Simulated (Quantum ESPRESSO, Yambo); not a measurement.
# A GW chain in Yambo: WSe2 (P6_3/mmc), part 3 of 3

Aim: the G0W0 gap of WSe2 (P6_3/mmc) on PBE, step by step.

Quantum ESPRESSO 7.5 and Yambo 5.3.0; PBE and many-body steps on it, plane waves. Known limits of the many-body steps: not at the basis limit; no spin-orbit coupling; coarse k mesh.

So far. Step 3 (Bands along the symmetry lines): The gap is 0.979 eV, as in the run before at this level. Step 4 (Empty states on the mesh, 3×3×1 mesh, 159 bands): On this mesh the gap is 1.330 eV. The earlier step found 0.979 eV, so this mesh misses an edge.

The database entry behind the starting cell differs from later determinations by our own check (a about 0.2 % long), so it need not match the best structure at ambient conditions.

**6. Screening and self-energy, 3×3×1 mesh, 159 bands, screening to 95.2 eV**

Now the one-shot GW correction: screening in the RPA, then the self-energy of the levels asked for.

This step: G0W0 on PBE, plane waves, norm-conserving pseudopotentials.

Contents of gw1.in:

```
HF_and_locXC
gw0
dyson
ppa
em1d
rim_cut
RandQpts= 1000000
RandGvec= 1 RL
EXXRLvcs= 104 Ry
VXCRLvcs= 416 Ry
Chimod= "HARTREE"
% BndsRnXp
 1 | 159 |
%
NGsBlkXp= 7 Ry
% LongDrXp
 1 | 1 | 1 |
%
% GbndRnge
 1 | 159 |
%
DysSolver= "n"
ExtendOut
PPAPntXp= 27.21138 eV
% QPkrange
 1 | 1 | 61 | 64 |
 3 | 3 | 61 | 64 |
%
```

Launch:

```sh
$ OMP_NUM_THREADS=2 mpirun -n 4 yambo -F gw1.in -J gw1 -C gw1 > gw1.log
```

The log of the run:

```text
 Yambo, version 5.3.0

 [02] CORE Variables Setup
 =========================

  [... cell, symmetries and grids as in the set-up ...]

  [02.05] Energies & Occupations
  ==============================

  [X] === General ===
  [X] Electronic Temperature                        :  0.000000  0.000000 [eV K]
  [X] Bosonic    Temperature                        :  0.000000  0.000000 [eV K]
  [X] Finite Temperature mode                       : no
  [X] El. density                                   :  0.10199E+25 [cm-3]
  [X] Fermi Level                                   :  13.97297 [eV]

  [X] === Gaps and Widths ===
  [X] Conduction Band Min                           :  1.330363 [eV]
  [X] Valence Band Max                              :  0.000000 [eV]
  [X] Filled Bands                                  :   62
  [X] Empty Bands                                   :   63  159
  [X] Direct Gap                                    :  1.523861 [eV]
  [X] Direct Gap localized at k                     :  3
  [X] Indirect Gap                                  :  1.330363 [eV]
  [X] Indirect Gap between kpts                     :  1  3
  [X] Last valence band width                       :  1.440996 [eV]
  [X] 1st conduction band width                     :  1.310568 [eV]

 [03] Transferred momenta grid and indexing
 ==========================================

 IBZ Q-points                                      :  3
 BZ  Q-points                                      :   9

 K/Q-points units:
 rlu = crystal or reduced units; cc = cartesian coordinates; iku = interal k-units

 Q [1]          [rlu]:  0.000000  0.000000  0.000000
 Q [2]          [rlu]: -0.24284E-17  0.33333       0.0000
 Q [3]          [rlu]:  0.333333  0.333333  0.000000

 [04] Coloumb potential Random Integration (RIM)
 ===============================================

  [04.01] RIM initialization
  ==========================

  * Diagonal components only detected *

  8 x (sBL volume)        :  0.268737 [a.u.]
  sBZ random points       :  1000000
  Points outside the sBZ  :   7993074
  RL volume               :  0.302330 [a.u.]
  Integrated volume       :  0.302592 [a.u.]

  [04.02] RIM integrals
  =====================

  Gamma point sphere radius             :  0.117056 [a.u.]
  Points outside the sphere             :   799766
  [Int_sBZ(q=0) 1/q^2]*(Vol_sBZ)^(-1/3) =:  7.607998
                                 should be <:  7.795600

  Summary of Coulomb integrals for non-metallic bands |Q|[au] RIM/Bare

  Q [1] 0.100000E-4 0.975935 * Q [2] 0.388985 1.109779
  Q [3] 0.673742 1.036777

 [05] Dipoles
 ============

  [05.01] Setup: observables and procedures
  =========================================

  [WARNING] [x,Vnl] slows the Dipoles computation. To neglect it rename the ns.kb_pp file

 [06] Dynamic Dielectric Matrix (PPA)
 ====================================

 [WR./gw1//ndb.pp]---------------------------------------------------------------
  Brillouin Zone Q/K grids (IBZ/BZ)                :   3   9   3   9
  RL vectors                                       :  17593 [WF]
  Coulomb cutoff potential                         : none
  Electronic Temperature                           :  0.000000 [K]
  Bosonic    Temperature                           :  0.000000 [K]
  PPA    diel. fun.  energies                      : Perdew, Burke & Ernzerhof(X)+Perdew, Burke & Ernzerhof(C)
  wavefunctions                                    : Perdew, Burke & Ernzerhof(X)+Perdew, Burke & Ernzerhof(C)
  Global Gauge                                     : length
  X matrix size                                    :  279
  X band range                                     :    1  159
  X e/h energy range                               : -1.000000 -1.000000 [eV]
  X Time ordering                                  : R
  X Hxc Kernel                                     : HARTREE
  X Drude frequency                                :  0.000000  0.000000
  X poles                                          :  100.0000 [o/o]
  RL vectors in the sum                            :  17593
  [r,Vnl] included                                 : yes
  Field direction                                  :  0.577350E-5  0.577350E-5  0.577350E-5
  BZ energy Double Grid                            : no
  BZ energy DbGd points                            : 0
  BZ Q point size factor                           : -1.000000
  X Optical Averaged directions                    : none

 [07] Local Exchange-Correlation + Non-Local Fock
 ================================================

 [VXC] Plane waves :  117381
 [EXS] Plane waves :  14629

 QP @ state[ 1 ] K range:  1  1
 QP @ state[ 1 ] b range:   61   64
 QP @ state[ 2 ] K range:  3  3
 QP @ state[ 2 ] b range:   61   64

 [xc] Functional : Perdew, Burke & Ernzerhof(X)+Perdew, Burke & Ernzerhof(C)
 [xc] LIBXC used to calculate xc functional
  PP Number of Atomic Species                      :  2
  NLCC RL compoments                               :  117381
  PP Number of Atomic Species                      :  2
  NLCC RL compoments                               :  117381

 [xc] E_xc :  -116.4341 [Ha]
      E_xc :  -232.8683 [Ry]

  Local XC kind (lXC) : Perdew, Burke & Ernzerhof(X)+Perdew, Burke & Ernzerhof(C)
  Non-Local XC kind (nlXC) : Hartree-Fock

  Corrections @ K [1] :  [eV]
 <61|nlXC|61> = -17.02101 -0.78908E-17 <61|lXC|61> = -14.82634  0.26691E-23
 <62|nlXC|62> = -16.29342  0.42396E-17 <62|lXC|62> = -16.04556  0.37763E-15
 <63|nlXC|63> = -11.36847  0.37895E-17 <63|lXC|63> = -15.99427 -0.47204E-16
 <64|nlXC|64> = -11.36982 -0.16035E-17 <64|lXC|64> = -15.99426  0.18882E-15

  Corrections @ K [3] :  [eV]
 <61|nlXC|61> = -15.69451  0.53442E-17 <61|lXC|61> = -14.95297 -0.11948E-21
 <62|nlXC|62> = -16.21962 -0.76931E-17 <62|lXC|62> = -15.59419  0.51112E-24
 <63|nlXC|63> = -11.27433  0.79115E-18 <63|lXC|63> = -16.26037  0.18882E-15
 <64|nlXC|64> = -11.27426  0.33859E-17 <64|lXC|64> = -16.26036 -0.75527E-15

  [07.01] Hartree-Fock occupations report
  =======================================

  [Hartree-Fock] === General ===
  [Hartree-Fock] Electronic Temperature             :  0.000000  0.000000 [eV K]
  [Hartree-Fock] Bosonic    Temperature             :  0.000000  0.000000 [eV K]
  [Hartree-Fock] Finite Temperature mode            : no
  [Hartree-Fock] El. density                        :  0.10199E+25 [cm-3]
  [Hartree-Fock] Fermi Level                        :  13.97297 [eV]

  [Hartree-Fock] === Gaps and Widths ===
  [Hartree-Fock] Conduction Band Min                :  1.555582 [eV]
  [Hartree-Fock] Valence Band Max                   : -0.247852 [eV]
  [Hartree-Fock] Filled Bands                       :   62
  [Hartree-Fock] Empty Bands                        :   63  159
  [Hartree-Fock] Direct Gap                         :  2.996577 [eV]
  [Hartree-Fock] Direct Gap localized at k          :  2
  [Hartree-Fock] Indirect Gap                       :  1.803433 [eV]
  [Hartree-Fock] Indirect Gap between kpts          :  1  2
  [Hartree-Fock] Last valence band width            :  1.193144 [eV]
  [Hartree-Fock] 1st conduction band width          :  5.711151 [eV]

 [08] Dyson equation: Newton solver
 ==================================

  [08.01] G0W0 (W PPA)
  ====================

  [  GW  ] Bands range     :    1  159
  [GW/PPA] G damping       :  0.100000 [eV]

  QP @ state[ 1 ] K range:  1  1
  QP @ state[ 1 ] b range:   61   64
  QP @ state[ 2 ] K range:  3  3
  QP @ state[ 2 ] b range:   61   64

   Sc/G bands                                       :    1  159
   Sc/G damping                                     :  0.100000 ev
   Sc bands terminator                              : no
   Sx RL components                                 :  14629

   QP @ state[ 1 ] K range                          :  1  1
   QP @ state[ 1 ] b range                          :   61   64
   QP @ state[ 2 ] K range                          :  3  3
   QP @ state[ 2 ] b range                          :   61   64
   GF energies kind                                 : Perdew, Burke & Ernzerhof(X)+Perdew, Burke & Ernzerhof(C)
   GF WF`s kind                                     : Perdew, Burke & Ernzerhof(X)+Perdew, Burke & Ernzerhof(C)
   Xs energies kind                                 : Perdew, Burke & Ernzerhof(X)+Perdew, Burke & Ernzerhof(C)
   Xs WF`s kind                                     : Perdew, Burke & Ernzerhof(X)+Perdew, Burke & Ernzerhof(C)

 [11] Game Over & Game summary
```

This step gave:

| Quantity | Value |
| --- | --- |
| G0W0 gap on the points computed | 1.887 eV |
| starting gap on the mesh | 1.330 eV |
| k of the valence top | 0, 0, 0 |
| k of the conduction bottom | 0.3333, 0.3333, 0 |
| least direct G0W0 gap on the computed points | 2.136 eV |
| Z at the valence top | 0.7934 |
| Z at the conduction bottom | 0.7873 |

The gap on the mesh goes from 1.33 eV to 1.89 eV, a correction of +0.56 eV. The start differs from the 0.98 eV found before because the two sample other k points.

Limits: finite bands, cutoff and mesh; no spin-orbit coupling; coarse k mesh. v1 is the top filled band, c1 the lowest empty one. The levels before and after the correction (eV, zero at the valence-band top of each column):

```csv
,conduction bottom,valence top
Kohn-Sham,1.33,0.00
G0W0,1.89,0.00
```

|  | level | energy (eV) |
| --- | --- | --- |
| Kohn-Sham | Γ v2 | -1.070 |
| Kohn-Sham | Γ v1 | 0.000 |
| Kohn-Sham | Γ c1-c2 | 2.641 |
| Kohn-Sham | (0.333 0.333 0) v2 | -0.439 |
| Kohn-Sham | (0.333 0.333 0) v1 | -0.193 |
| Kohn-Sham | (0.333 0.333 0) c1-c2 | 1.330 |
| G0W0 | Γ v2 | -1.541 |
| G0W0 | Γ v1 | 0.000 |
| G0W0 | Γ c1-c2 | 3.133 |
| G0W0 | (0.333 0.333 0) v2 | -0.573 |
| G0W0 | (0.333 0.333 0) v1 | -0.249 |
| G0W0 | (0.333 0.333 0) c1-c2 | 1.887 |

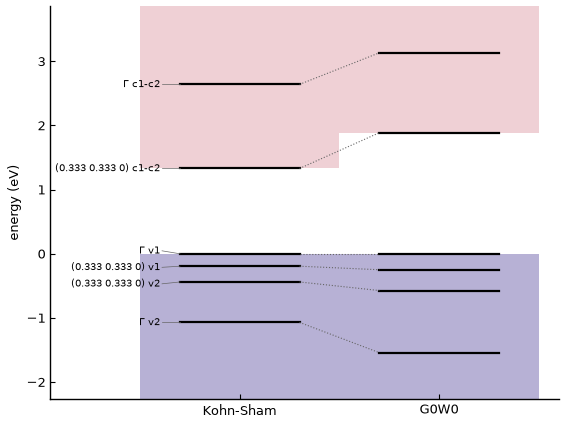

Levels before and after the correction. Shaded: valence and conduction bands.

**7. Where the time went**

Times are wall times on the hardware named with each run, good to a factor of about two.

```csv
step,time,memory (GiB)
ground state,70 s,1.8
bands along the symmetry lines,94 s,1.5
empty states on the mesh,20 s,1.1
```

**8. What came out**

```json
{
  "PBE gap": "0.98 eV, indirect",
  "G0W0 gap on the mesh": "1.89 eV",
  "G0W0 gap over the zone (rigid shift)": "1.54 eV",
  "GW settings": "3×3×1 mesh, 159 bands, screening to 95.2 eV, Godby-Needs plasmon pole",
  "known limits": "not at the basis limit; no spin-orbit coupling; coarse k mesh"
}
```

G0W0 moves the gap on the mesh from 1.33 eV to 1.89 eV (+0.56 eV), with Z of 0.79 and 0.79 at the edges. The mesh misses the band edges by 0.35 eV in all; a rigid shift gives 1.54 eV for the zone. Only 2 of the mesh's irreducible points were corrected, so a valley elsewhere could overtake. Bands and cutoff are finite, so the gap is not at the basis limit. The miss can reach some tenths of an eV and take either sign; the mesh is an error of its own. In the G0W0 run levels were corrected at 2 k points alone, so a gap called «on the mesh» is the least over those, and an edge elsewhere would be missed. A denser mesh or path gives a starting gap of 0.98 eV: the GW mesh misses a band edge, so its gaps are not the fundamental one. The 3×3×1 mesh is coarse for this cell, which bears on the long-range parts of exchange and screening. The many-body steps are scalar-relativistic: spin-orbit coupling is not in them.

[Paths, hosts, dates, memory and timing lines, banners, echoed tables and standing remarks are left out of the program output.]

[Logs are printed without paths, hosts, clocks, repeated set-up lines and the standing remarks that a program may print on its own settings, such as how far it seeks lower states.]

[Runs of the session that timed out or met a known fault of the program may be left out.]

[Hosts, paths, dates, database ids (printed as entryN), source tags and the programs' standing remarks are cut or masked in the printed files.]
